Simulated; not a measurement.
**SrVO3: which magnetic order is lowest**

Does SrVO3 prefer parallel or opposed moments?

Method: PBE with U = 3.2 eV on V d; plane-wave spin-polarised DFT, collinear, default PAW files, self-consistent single point.

## 1. Starting point

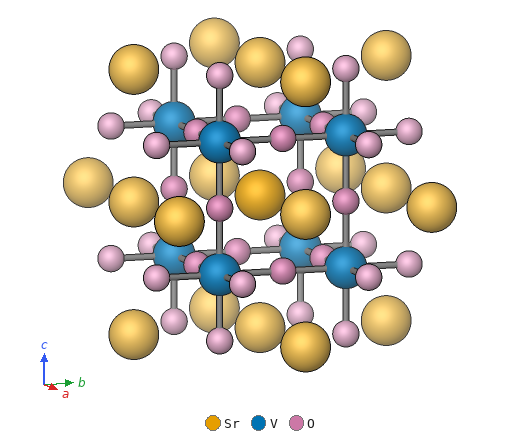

Start, viewed slightly off an axis; strontium orange, vanadium blue, oxygen pink. Some periodic images of atoms are drawn too.

Coordinates:

```cif
data_structure
_symmetry_space_group_name_H-M 'P 1'
_symmetry_Int_Tables_number 1
_cell_length_a 3.8409
_cell_length_b 3.8409
_cell_length_c 3.8409
_cell_angle_alpha 90.000
_cell_angle_beta 90.000
_cell_angle_gamma 90.000
_cell_volume 56.66
loop_
_atom_site_label
_atom_site_type_symbol
_atom_site_fract_x
_atom_site_fract_y
_atom_site_fract_z
_atom_site_occupancy
Sr1 Sr 0.50000 0.50000 0.50000 1
V2 V 0.00000 0.00000 0.00000 1
O3 O 0.50000 0.00000 0.00000 1
O4 O 0.00000 0.50000 0.00000 1
O5 O 0.00000 0.00000 0.50000 1
```

## 2. Start 1: ferro +

The first start has every moment pointing the same way.

input.yaml reads:

```yaml
crystal:
  lattice:
    - [3.8409, 0.0, 0.0]
    - [0.0, 3.8409, 0.0]
    - [0.0, 0.0, 3.8409]
  atoms:
    - { symbol: Sr, position: [0.5, 0.5, 0.5] }
    - { symbol: V, position: [0.0, 0.0, 0.0], spin: 2.0 }
    - { symbol: O, position: [0.5, 0.0, 0.0] }
    - { symbol: O, position: [0.0, 0.5, 0.0] }
    - { symbol: O, position: [0.0, 0.0, 0.5] }
magnetization:
  spin_polarized: true
kpoints:
  mp_grid: { grid: [8, 8, 8] }
hamiltonian:
  xc: pbe
  hubbard:
    sites: [{ species: V, l: d, u_eff: 3.2 }]
    projectors: ortho-atomic
scf:
  occupations: { method: fermi_dirac, width: 0.02 }
checkpoint:
  write: ground.run
  compress: false
  write_wavefunctions: false
  write_every: 100000
output:
  write_density: true
  write_potential: true
  elf: true
  volumetric_format: npy
```

Started as:

```console
$ dft run input.yaml --threads 4 --pin off --max-ram 8192MiB --backend cpu --events-out ev --progress --plain --runs-dir out
```

Numbers of over 12 decimals in the logs are rounded to 6 here.

Log:

```text
Engine: dft, x86_64-unknown-linux-gnu
Pseudopotentials: kind: paw
Pseudopotential: Sr, paw, valence charge 10, recommended cutoff 420 eV (normal), Sr.paw
Pseudopotential: V, paw, valence charge 13, recommended cutoff 420 eV (normal), V.paw
Pseudopotential: O, paw, valence charge 6, recommended cutoff 420 eV (normal), O.paw
Functional definition: PBE
  parameter kappa = 0.804
  parameter beta = 0.066725
  exchange = pbe_x(kappa = kappa, mu = beta*pi^2/3)
  correlation = pbe_c(beta = beta)
Crystal: 5 atoms, lattice volume = 56.663 Å³
Basis set: ecut = 420 eV, 1141 PW (Γ)
Bands: 27, of which v1, the nominal top of the filled ones, is band 21 counted from 1 (20 counted from 0)
Symmetry: 48 space group operations
Space group: Pm-3m (ITA 221), of the structure as read, at distance tolerance 3.8e-5 Å
Magnetic group: BNS 221.92 (UNI 1594), of the structure as read, at distance tolerance 3.8e-5 Å
k-points: 35 of 512
Non-local potential: Sr, projectors of the file, l = 0: 3, l = 1: 2, l = 2: 2
Non-local potential: V, projectors of the file, l = 0: 3, l = 1: 2, l = 2: 3, l = 3: 1
Non-local potential: O, projectors of the file, l = 0: 2, l = 1: 2, l = 2: 1
PAW form: soft (Blöchl's): semilocal exchange-correlation on the pseudo side does not see the compensation charge
PAW one-centre angular grid: Sr, 110 points (default); XC on 64 Gauss nodes
PAW one-centre angular grid: V, 590 points (default); XC on 64 Gauss nodes
PAW one-centre angular grid: O, 110 points (default); XC on 64 Gauss nodes
Initial density: superposition of atomic densities (chi_scale 0.1, normalization cell, long waves kept (reshape's long-wave potential 0.00 eV rms))
Starting moments: Σ|m| = 2 μB on 1 of 5 sites
Initial wavefunctions: pseudopotential atomic-orbital guess
Functional: x = pbe(κ = 0.804, μ = 0.219515), c = pbe(β = 0.066725)
SCF iter   1: F=—  HF=-8161.718542 eV  |F-HF|=—  |Δ(HF+E_count)|=         —  Δρ=4.89e-2 (↑4.89e-2 ↓3.49e-2)  dr2=1.48e0  dr2_m=6.20e-1  M=1.000 μB ∫|m|=1.576 μB  β_m=0.30  ethr=3.10e-3  ⟨swp⟩=7.3  Hψ=8875  notcnv=0
preconditioner: auto → Resta (q_TF=auto, 2.585 Å⁻¹)  ε∞=5.3  [insulator: Δε(μ)=0.094 eV  Ē_g=13.226 eV  σ=0.020 eV  W_gap=0.56  n_scr=18 (ndim 8)  ℏωp=27.5 eV  f_vac=0.000  D(μ)=0.61/eV (n_scr^D=0)  ε∞_Penn≈5.3]
spin=Collinear: Resta preconditioning applied to the charge; magnetization (m = ρ↑ − ρ↓) channel mixes plain (no charge-response kernel on spin).
SCF iter   2: F=—  HF=-8161.768492 eV  |F-HF|=—  |Δ(HF+E_count)|=   5.00e-2  Δρ=3.10e-2 (↑3.10e-2 ↓2.78e-2)  dr2=6.64e-1  dr2_m=2.93e-1  M=1.000 μB ∫|m|=1.599 μB  β_m=0.30  ethr=3.10e-3  ⟨swp⟩=2.1  Hψ=2781  notcnv=0  defer=132
SCF iter   3: F=—  HF=-8161.785838 eV  |F-HF|=—  |Δ(HF+E_count)|=   1.73e-2  Δρ=1.99e-2 (↑1.64e-2 ↓1.99e-2)  dr2=1.14e-1  dr2_m=1.44e-1  M=1.000 μB ∫|m|=1.605 μB  β_m=0.30  ethr=1.62e-3  ⟨swp⟩=2.5  Hψ=3542  notcnv=0  defer=132
SCF iter   4: F=—  HF=-8161.845286 eV  |F-HF|=—  |Δ(HF+E_count)|=   5.94e-2  Δρ=1.42e-2 (↑1.19e-2 ↓1.42e-2)  dr2=2.01e-2  dr2_m=8.13e-2  M=1.000 μB ∫|m|=1.584 μB  β_m=0.30  ethr=2.77e-4  ⟨swp⟩=2.4  Hψ=3451  notcnv=0  defer=133
SCF iter   5: F=—  HF=-8161.886230 eV  |F-HF|=—  |Δ(HF+E_count)|=   4.09e-2  Δρ=9.67e-3 (↑9.53e-3 ↓9.67e-3)  dr2=3.41e-3  dr2_m=4.66e-2  M=1.000 μB ∫|m|=1.566 μB  β_m=0.30  ethr=4.91e-5  ⟨swp⟩=2.2  Hψ=3363  notcnv=0  defer=135
SCF iter   6: F=—  HF=-8161.906618 eV  |F-HF|=—  |Δ(HF+E_count)|=   2.04e-2  Δρ=7.66e-3 (↑7.66e-3 ↓6.93e-3)  dr2=8.71e-4  dr2_m=2.73e-2  M=1.000 μB ∫|m|=1.549 μB  β_m=0.30  ethr=8.31e-6  ⟨swp⟩=2.2  Hψ=3115  notcnv=0  defer=138
SCF iter   7: F=—  HF=-8161.918062 eV  |F-HF|=—  |Δ(HF+E_count)|=   1.14e-2  Δρ=5.51e-3 (↑5.51e-3 ↓5.42e-3)  dr2=6.97e-5  dr2_m=1.55e-2  M=1.000 μB ∫|m|=1.539 μB  β_m=0.30  ethr=2.12e-6  ⟨swp⟩=2.1  Hψ=3517  notcnv=0  defer=136
Mixer restart at iter 7: flushing history
spin-set hold released at iteration 7 (site moments contracting): the magnetisation degrees of freedom join the quasi-Newton model from the next iteration; the mixer history was flushed
SCF iter   8: F=—  HF=-8161.924409 eV  |F-HF|=—  |Δ(HF+E_count)|=   6.35e-3  Δρ=4.20e-3 (↑4.20e-3 ↓4.14e-3)  dr2=5.93e-5  dr2_m=9.00e-3  M=1.000 μB ∫|m|=1.530 μB  β_m=0.65  ethr=1.70e-7  ⟨swp⟩=2.3  Hψ=3497  notcnv=0  defer=135
SCF iter   9: F=—  HF=-8161.933418 eV  |F-HF|=—  |Δ(HF+E_count)|=   9.01e-3  Δρ=7.87e-4 (↑7.87e-4 ↓3.32e-4)  dr2=1.60e-4  dr2_m=1.47e-4  M=1.000 μB ∫|m|=1.494 μB  β_m=0.82  ethr=1.45e-7  ⟨swp⟩=3.3  Hψ=4259  notcnv=0  defer=135
[...]
SCF 1 converged in 14 iterations: F = -8161.933501 eV  dr2 = 4.57e-10
  greatest PAW one-centre occupation: 1.000 electrons in one spin orbital (limit 2), on the V atom at site 1 (counted from 0), in its partial waves of l = 0
Symmetry: 12 space group operations
k-points: 65 of 512
Initial density: read from a saved state, or passed on in memory by an earlier SCF of this step, an earlier step, the calling program or the single point that the run made first
Starting moments: Σ|m| = 2 μB on 1 of 5 sites; this step starts from the density that it was given
[...]
preconditioner: auto → Kerker (q_TF=auto, 2.585 Å⁻¹)  [metal: Δε(μ)=0.022 eV  Ē_g=12.970 eV  σ=0.020 eV  W_gap=0.26  n_scr=18 (ndim 8)  ℏωp=27.5 eV  f_vac=0.000  D(μ)=0.30/eV (n_scr^D=0)]
spin=Collinear: Kerker preconditioning applied to the charge; magnetization (m = ρ↑ − ρ↓) channel mixes plain (no charge-response kernel on spin).
[...]
SCF 2 converged in 7 iterations: F = -8161.967207 eV  dr2 = 2.04e-9
Symmetry: 8 space group operations
k-points: 105 of 512
[...]
preconditioner: auto → Kerker (q_TF=auto, 2.585 Å⁻¹)  [metal: Δε(μ)=0.029 eV  Ē_g=12.969 eV  σ=0.020 eV  W_gap=0.31  n_scr=18 (ndim 8)  ℏωp=27.5 eV  f_vac=0.000  D(μ)=0.24/eV (n_scr^D=0)]
spin=Collinear: Kerker preconditioning applied to the charge; magnetization (m = ρ↑ − ρ↓) channel mixes plain (no charge-response kernel on spin).
[...]
SCF iter   7: F=-8161.953145 eV  HF=-8161.953145 eV  |F-HF|=2.39e-8  |Δ(HF+E_count)|=  9.28e-11  Δρ=4.77e-6 (↑4.77e-6 ↓3.26e-6)  dr2=2.70e-8  dr2_m=4.96e-10  M=1.000 μB ∫|m|=1.285 μB  ethr=6.60e-11  ⟨swp⟩=1.0  Hψ=17053  notcnv=0
SCF 3 converged in 7 iterations: F = -8161.953145 eV  dr2 = 2.70e-8
iter 1 solved again at ethr=1.81e-6 eV; its pass at ethr=3.10e-3 eV (dr2=7.42e-4 eV) is discarded
SCF iter   1: F=—  HF=-8161.967210 eV  |F-HF|=—  |Δ(HF+E_count)|=         —  Δρ=4.29e-6 (↑4.29e-6 ↓2.33e-6)  dr2=1.41e-8  dr2_m=1.09e-9  M=1.000 μB ∫|m|=1.231 μB  β_m=0.30  ethr=1.81e-6  ⟨swp⟩=3.1  Hψ=25494  notcnv=0
eigensolver tolerance schedule: the retry pair's looser diagonalisation over-reported the residual by 52543.95 of it (diagonalisation noise at an unbounded share of the residual, at the tolerance the schedule requests for it); recorded, not acted on — ethr = c·dr2/N_el stays at c = 1.0e-1
preconditioner: auto → Kerker (q_TF=auto, 2.585 Å⁻¹)  [metal: Δε(μ)=0.020 eV  Ē_g=12.801 eV  σ=0.020 eV  W_gap=0.23  n_scr=18 (ndim 8)  ℏωp=27.5 eV  f_vac=0.000  D(μ)=0.91/eV (n_scr^D=6)]
spin=Collinear: Kerker preconditioning applied to the charge; magnetization (m = ρ↑ − ρ↓) channel mixes plain (no charge-response kernel on spin).
SCF iter   2: F=—  HF=-8161.967207 eV  |F-HF|=—  |Δ(HF+E_count)|=   3.02e-6  Δρ=1.88e-6 (↑1.24e-6 ↓1.88e-6)  dr2=1.34e-9  dr2_m=9.15e-10  M=1.000 μB ∫|m|=1.231 μB  β_m=0.31  ethr=3.45e-11  ⟨swp⟩=7.1  Hψ=15305  notcnv=0
SCF iter   3: F=-8161.967207 eV  HF=-8161.967207 eV  |F-HF|=7.55e-10  |Δ(HF+E_count)|=  4.07e-10  Δρ=1.32e-6 (↑1.32e-6 ↓1.20e-6)  dr2=2.42e-10  dr2_m=7.21e-10  M=1.000 μB ∫|m|=1.231 μB  ethr=3.27e-12  ⟨swp⟩=1.0  Hψ=9366  notcnv=0
SCF 4 converged in 3 iterations: F = -8161.967207 eV  dr2 = 2.42e-10
Symmetry: 4 space group operations
k-points: 150 of 512
Initial wavefunctions: those read from a saved state, or passed on in memory by an earlier step or the calling program
iter 1 solved again at ethr=1.00e-12 eV; its pass at ethr=2.44e-6 eV (dr2=2.44e-10 eV) is discarded
SCF iter   1: F=—  HF=-8161.967207 eV  |F-HF|=—  |Δ(HF+E_count)|=         —  Δρ=1.32e-6 (↑1.32e-6 ↓1.21e-6)  dr2=2.44e-10  dr2_m=7.20e-10  M=1.000 μB ∫|m|=1.231 μB  ethr=1.00e-12  ⟨swp⟩=1.0  Hψ=43276  notcnv=0
spin=Collinear: Kerker preconditioning applied to the charge; magnetization (m = ρ↑ − ρ↓) channel mixes plain (no charge-response kernel on spin).
SCF iter   2: F=—  HF=-8161.967206 eV  |F-HF|=—  |Δ(HF+E_count)|=   4.57e-7  Δρ=4.26e-5 (↑4.26e-5 ↓3.71e-5)  dr2=2.80e-6  dr2_m=1.43e-7  M=1.000 μB ∫|m|=1.232 μB  ethr=2.44e-6  ⟨swp⟩=1.0  Hψ=30445  notcnv=0
SCF iter   3: F=—  HF=-8161.967207 eV  |F-HF|=—  |Δ(HF+E_count)|=   4.28e-7  Δρ=1.41e-5 (↑1.41e-5 ↓1.03e-5)  dr2=3.07e-7  dr2_m=7.07e-9  M=1.000 μB ∫|m|=1.232 μB  ethr=8.93e-9  ⟨swp⟩=1.0  Hψ=17400  notcnv=0
SCF iter   4: F=-8161.967207 eV  HF=-8161.967207 eV  |F-HF|=1.95e-9  |Δ(HF+E_count)|=   1.83e-8  Δρ=2.42e-6 (↑2.42e-6 ↓1.69e-6)  dr2=5.24e-9  dr2_m=6.63e-10  M=1.000 μB ∫|m|=1.232 μB  ethr=2.44e-10  ⟨swp⟩=1.0  Hψ=17400  notcnv=0
an SCF along what the orbitals of the run's state read of its open shells (or to have them read: on a GPU, or by another smearing), with 44 of the crystal's symmetry operations given up (150 k-points in place of 35), reached no lower state that the run goes on to. This is no proof of a minimum
SCF converged after 3 iterations
Magnetization: 1.0000 μB (21.0000 up, 20.0000 down)
Absolute magnetization: 1.2313 μB (∫|ρ↑−ρ↓|, with the PAW one-centre terms)
Spin contamination: 0.0318 ħ² per cell (⟨S²⟩ above its minimum at these occupations)
Per-site moments (μB) at R_I (Å): [(0.0013876, 1.120320), (0.852789, 0.792185625), (-0.034672, 0.792185625), (-0.034672, 0.792185625), (-0.034672, 0.792185625)]
Free energy (F): -8161.967207 eV
Harris-Foulkes:  -8161.967207 eV  (|F-HF|=7.55e-10)
Internal energy: -8161.966024 eV  (E = F + TS)
E sigma→0 (E₀):  -8161.966615 eV
Entropy (-TS):   -0.001182 eV (-0.236 meV/atom)
Fermi energy:    11.961576 eV
--- Per-component energies (eV) ---
  E_band       = -221.785734
  E_kinetic    = 1111.998908
  E_local      = -2636.953888  (includes V_loc(G=0)·N_el)
  E_nonlocal   = 295.394254
  E_hartree    = 980.796317
  E_xc         = -528.719597
  E_vxc        = -614.718993  (∫ρ·V_xc dr)
  E_hubbard    = 2.841397  (on-site DFT+U / exact-exchange correction)
  E_vhub       = 0.453170  (the Hubbard potential's part of the band-sum identity)
  E_paw        = -4278.274065  (= ΣΔE_a)
  E_vpaw       = -339.559357  (= ΣTr[D̂ρ^β])
  E_aug_tail   = 0.007693  (compensation charges beyond the density's cutoff)
  E_ewald      = -3109.057044
  E_smearing   = -0.001182  (= −TS)
  E_closure    = 0.000000  (closes the sum)
  Σ components = -8161.967207   (vs F -8161.967207, Δ=0.00e0)
--- Band table (eV; the first three rows and the last of 130) ---
  k-point 0 ↑: bands = [... 17 lower, 9.4196, 10.2301, 10.2491, 10.2491, 11.2648, 11.2648, 13.6239, 13.6239, ... 2 higher]
  k-point 1 ↑: bands = [... 17 lower, 9.7271, 9.7659, 10.1061, 10.2851, 11.4725, 11.6901, 13.6350, 14.1417, ... 2 higher]
  k-point 2 ↑: bands = [... 17 lower, 8.9444, 9.8311, 9.9448, 10.4109, 11.9672, 12.3870, 13.6644, 15.0353, ... 2 higher]
  k-point 64 ↓: bands = [... 17 lower, 10.5575, 10.6190, 10.6190, 14.7858, 14.7858, 15.8274, 17.8270, 17.8270, ... 2 higher]
Occupation matrices written to <dir>
```

The job ended after 69 s (4 threads of Intel Xeon Platinum 8259CL at 2.50GHz (Skylake/Cascade Lake), shared host; peak memory 1.4 GiB; 4.2 min of CPU time).

Site moment by atom:

| atom | site moment (μB) |
| --- | --- |
| Sr1 | 0.001 |
| V2 | 0.853 |
| O3 | -0.035 |
| O4 | -0.035 |
| O5 | -0.035 |

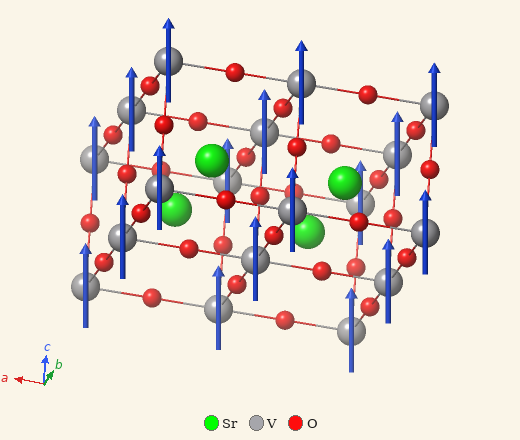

Site moment as arrows, the longest 0.853 μB. Up and down stand for the sign. Arrows give size and sign along the axis of quantisation, drawn up and down the page. 2×2×1 cells are drawn. Some periodic images of atoms are drawn too.

The run ends ferromagnetic, with moments up to 0.853 μB.

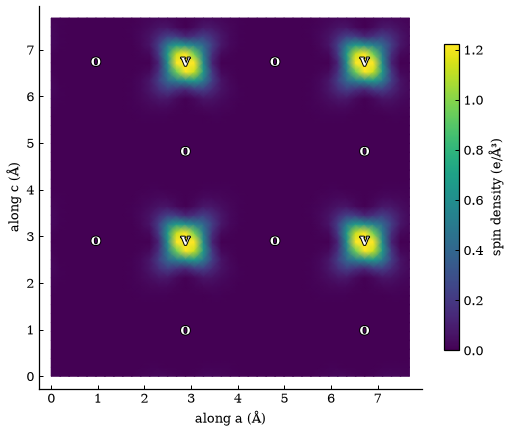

Spin density in the ac plane at fractional y = 0.000, with atoms of V and O within 0.2 Å of it. The map starts off the cell's origin, so that atoms lie inside it.

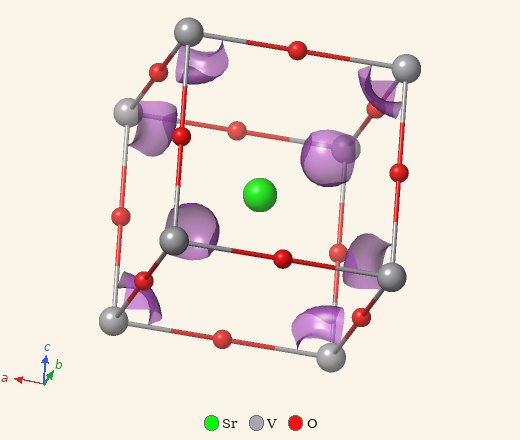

Surface of spin density = 0.098 e/Å³, which holds about 70 % of the integral of its size.

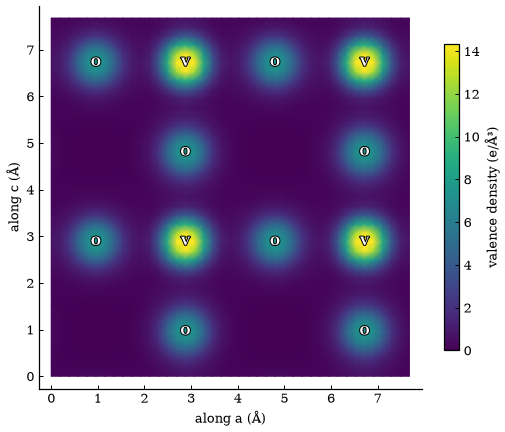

Valence density in the ac plane at fractional y = 0.000, with atoms of V and O within 0.2 Å of it. It is the smooth field of the valence electrons, not physical close to the nuclei. The map starts off the cell's origin, so that atoms lie inside it.

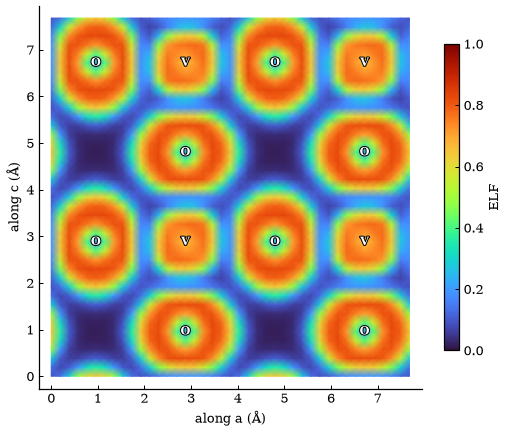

ELF in the ac plane at fractional y = 0.000, with atoms of V and O within 0.2 Å of it. It is the smooth field of the valence electrons, not physical close to the nuclei. The map starts off the cell's origin, so that atoms lie inside it.

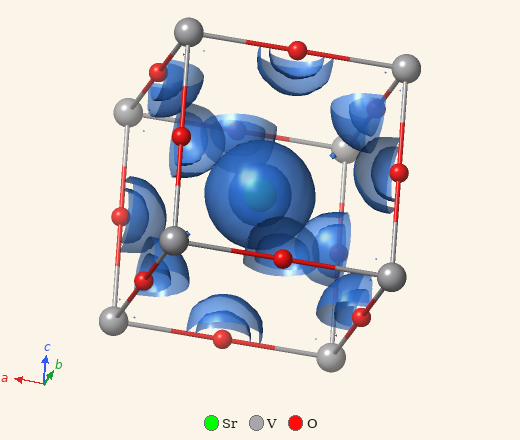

Surface of ELF = 0.79.

(Continued in part 2 of 2.)

[Logs and program files are shortened in this print: banners, set-up blocks, solver, clock and traceback lines can be left out without a mark of their own.]

[Logs are printed without paths, hosts, clocks, repeated set-up lines and the standing remarks that a program may print on its own settings, such as how far it seeks lower states.]

[Hosts, paths, dates, database ids (printed as entryN), source tags and the programs' standing remarks are cut or masked in the printed files.]

[Where a cell is said to come from a database of computed structures, the database is the Materials Project.]
